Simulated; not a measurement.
# RbAlF4: a trial structure relaxed

Aim: relax RbAlF4 from this start, structure reported for this formula (P4/mbm, No. 127), and see where it ends.

Computed with an electronic-structure code (DFT r2SCAN, scalar-relativistic, plane waves, PAW, unless a step's input says otherwise).

### 1 The starting structure

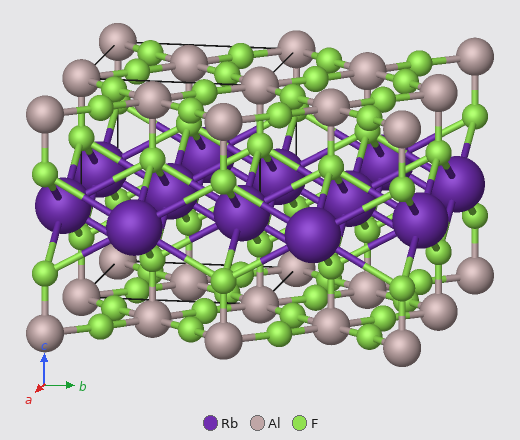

The starting structure, seen slightly off an axis (rubidium purple, aluminium light grey, fluorine green). 2×2×1 cells are drawn. Atoms on the faces are drawn again on the opposite ones.

Structure file:

```
CELL_PARAMETERS angstrom
5.12500 0.00000 0.00000
0.00000 5.12500 0.00000
0.00000 0.00000 6.28300
ATOMIC_POSITIONS crystal
Rb 0.00000 0.50000 0.50000
Rb 0.50000 0.00000 0.50000
Al 0.00000 0.00000 0.00000
Al 0.50000 0.50000 0.00000
F 0.23700 0.73700 0.00000
F 0.26300 0.23700 0.00000
F 0.76300 0.26300 0.00000
F 0.73700 0.76300 0.00000
F 0.00000 0.00000 0.27300
F 0.50000 0.50000 0.72700
F 0.00000 0.00000 0.72700
F 0.50000 0.50000 0.27300
```

### 2 A first look at the start

Input file input.yaml:

```yaml
crystal:
  lattice:
    - [5.125, 0.0, 0.0]
    - [0.0, 5.125, 0.0]
    - [0.0, 0.0, 6.283]
  atoms:
    - { symbol: Rb, position: [0.0, 0.5, 0.5] }
    - { symbol: Rb, position: [0.5, 0.0, 0.5] }
    - { symbol: Al, position: [0.0, 0.0, 0.0] }
    - { symbol: Al, position: [0.5, 0.5, 0.0] }
    - { symbol: F, position: [0.237, 0.737, 0.0] }
    - { symbol: F, position: [0.263, 0.237, 0.0] }
    - { symbol: F, position: [0.763, 0.263, 0.0] }
    - { symbol: F, position: [0.737, 0.763, 0.0] }
    - { symbol: F, position: [0.0, 0.0, 0.273] }
    - { symbol: F, position: [0.5, 0.5, 0.727] }
    - { symbol: F, position: [0.0, 0.0, 0.727] }
    - { symbol: F, position: [0.5, 0.5, 0.273] }
basis:
  ecutwfc: 500
kpoints:
  mp_grid: { grid: [4, 4, 4] }
hamiltonian:
  xc: r2scan
scf:
  occupations: { method: gaussian, width: 0.1 }
  lower_state_search: "off"
output:
  forces: true
  stress: true
  eigenvalues: true
```

The run is started by

```bash
$ dft run input.yaml --threads 1 --pin off --max-ram 2560MiB --backend cpu --events-out ev --progress --plain --runs-dir out
```

The log of the run:

```text
[... 40 lines left out ...]
SCF 1 converged in 7 iterations: F = -14135.330817 eV  dr2 = 7.05e-8
SCF converged after 7 iterations
Free energy (F): -14135.330817 eV
Harris-Foulkes:  -14135.330817 eV  (|F-HF|=2.28e-8)
Internal energy: -14135.330817 eV  (E = F + TS)
E sigma→0 (E₀):  -14135.330817 eV
Fermi energy:    5.664126 eV
--- Per-component energies (eV) ---
  E_band       = -490.866045
  E_kinetic    = 2124.600290
  E_local      = -6120.128694  (includes V_loc(G=0)·N_el)
  E_nonlocal   = 944.924067
  E_hartree    = 2210.115587
  E_xc         = -965.823338
  E_vxc        = -1306.933655  (∫ρ·V_xc dr)
  E_paw        = -7844.084941  (= ΣΔE_a)
  E_vpaw       = -642.039805  (= ΣTr[D̂ρ^β])
  E_aug_tail   = 0.008436  (compensation charges beyond the density's cutoff)
  E_vtau       = 88.456084  (kinetic-family band-sum trace: ∫τ·v_τ [+ j·A + Jᵃ·Aᵃ] dr)
  E_ewald      = -4484.277022
  E_core_change = -0.665203  (= ΣΔE_core)
  E_smearing   = -0.000000  (= −TS)
  E_closure    = 0.000000  (closes the sum)
  Σ components = -14135.330817   (vs F -14135.330817, Δ=0.00e0)
--- Forces (eV/Å), atoms counted from 1 ---
  atom   1  Rb    -0.00000000     0.00000000     0.00000000
  atom   2  Rb    -0.00000000    -0.00000000     0.00000000
  atom   3  Al     0.00000000     0.00000000     0.00000000
  atom   4  Al     0.00000000    -0.00000000     0.00000000
  atom   5  F     -0.04688500    -0.04688500     0.00000000
  atom   6  F      0.04688500    -0.04688500     0.00000000
  atom   7  F      0.04688500     0.04688500     0.00000000
  atom   8  F     -0.04688500     0.04688500     0.00000000
  atom   9  F      0.00000000     0.00000000     1.14688507
  atom  10  F      0.00000000     0.00000000    -1.14688507
  atom  11  F      0.00000000     0.00000000    -1.14688507
  atom  12  F      0.00000000     0.00000000     1.14688507
  max |Σ_I F_I| component: 2.22e-16 eV/Å
--- Stress (GPa, compression-positive) ---
        2.421336       0.000000       0.000000
        0.000000       2.421336       0.000000
        0.000000       0.000000       6.017800
  P = ⅓ Tr σ = 3.6202 GPa (36.202 kbar)
--- Band table (eV; the first three rows and the last of 18) ---
  k-point 0: bands = ["-21.9318", "-21.6949", "-21.2229", "-20.4702", "-20.4702", "-20.0650", "-19.6306", "-19.5029", "-19.4439", "-19.3304", "-5.8214", "-5.8214", "-5.3728", "-5.1929", "-5.0436", "-5.0436", "-4.7100", "-3.0270", "-3.0270", "-1.8426", "-1.5441", "-1.2600", "-1.2497", "-1.2497", "-1.0526", "-0.3834", "-0.2518", "0.2640", "0.4406", "0.4406", "0.5715", "0.5715", "0.6053", "0.6053", "0.8370", "1.0720", "1.0720", "1.2654", "1.4782", "1.4782", "9.7464", "11.2435", "12.1016", "12.8934", "13.3919", "13.9899", "13.9899", "14.8200", "15.0437"]
  k-point 1: bands = ["-21.9200", "-21.6948", "-21.2409", "-20.4702", "-20.4702", "-20.0651", "-19.6047", "-19.5028", "-19.4710", "-19.3241", "-5.8304", "-5.8304", "-5.3672", "-5.2027", "-5.0389", "-5.0389", "-4.6731", "-3.0402", "-3.0402", "-1.8199", "-1.7517", "-1.1614", "-1.1614", "-1.0527", "-0.9015", "-0.7754", "0.1101", "0.2619", "0.4061", "0.4061", "0.4991", "0.4991", "0.6070", "0.6070", "0.6135", "1.0466", "1.0466", "1.2667", "1.5347", "1.5347", "10.1938", "11.2861", "12.0862", "12.8513", "13.1558", "13.5683", "13.8392", "13.8392", "15.9169"]
  k-point 2: bands = ["-21.9076", "-21.6948", "-21.2593", "-20.4702", "-20.4702", "-20.0651", "-19.5539", "-19.5231", "-19.5028", "-19.3178", "-5.8393", "-5.8393", "-5.3615", "-5.2125", "-5.0341", "-5.0341", "-4.6348", "-3.0534", "-3.0534", "-1.8610", "-1.7973", "-1.0603", "-1.0603", "-1.0527", "-0.9743", "-0.5520", "0.2597", "0.2777", "0.2933", "0.2933", "0.3029", "0.4691", "0.4691", "0.6466", "0.6466", "1.0169", "1.0169", "1.2677", "1.5810", "1.5810", "11.0792", "11.3294", "11.5715", "12.8101", "12.9403", "12.9503", "13.7135", "13.7135", "16.1830"]
  k-point 17: bands = ["-21.7750", "-21.7750", "-20.7319", "-20.7319", "-20.4975", "-20.4975", "-19.5584", "-19.5584", "-19.3655", "-19.3655", "-5.8369", "-5.8369", "-5.3895", "-5.3895", "-4.8878", "-4.8878", "-3.2066", "-3.2066", "-2.6609", "-2.6609", "-1.3430", "-1.3430", "-1.2665", "-1.2665", "-0.5043", "-0.5043", "-0.1491", "-0.1491", "0.1057", "0.1057", "0.4788", "0.4788", "0.4869", "0.4869", "0.7492", "0.7492", "1.0673", "1.0673", "1.3946", "1.3946", "11.9648", "11.9648", "12.1762", "12.1762", "13.3712", "13.3712", "14.5018", "14.5018", "15.3213"]
```

Wall time 18 s (1 thread of Arm Neoverse V2, shared host); peak memory 0.76 GiB.

From the probe: pressure 3.6 GPa, largest force 1.15 eV/Å, gap on this mesh 8.17 eV. Stress or forces are large, so a loose relaxation on a coarse mesh comes first.

(Continued in part 2 of 3.)
